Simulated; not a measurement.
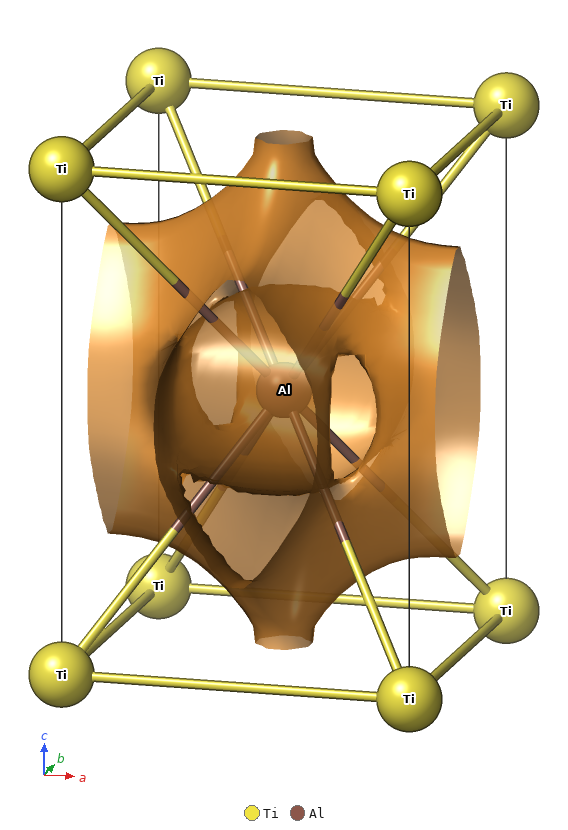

Figure 1: TiAl. Isosurface of the ELF at 0.55 (orange), seen slightly off an axis. Core shells and regions of very low density are left out. Sticks mark near contacts.

Space group P4/mmm.

Theory: Kohn-Sham DFT of a periodic cell, PBE0, built-in PAW.

Core electrons are frozen (PAW), and the valence fields are smoothed inside the atomic spheres.

Describe the localisation domains.

Answer. The ELF exceeds this value in one network that runs through the whole crystal, counted in one cell of 2 atoms. Any copies at cell faces, edges or corners count once. Profiles from the grid: Ti–Ti (2.81 Å): the ELF is about 0.35 at the midpoint. Al–Al (2.81 Å): the ELF peaks at about 0.75 between the atoms.

The PBE0 cell relaxation behind this (2 atoms in its input) took 42 s on one NVIDIA H100 GPU, with 2 threads of AMD EPYC 7R13 (Zen 3). The host was shared, and the program was a development build.
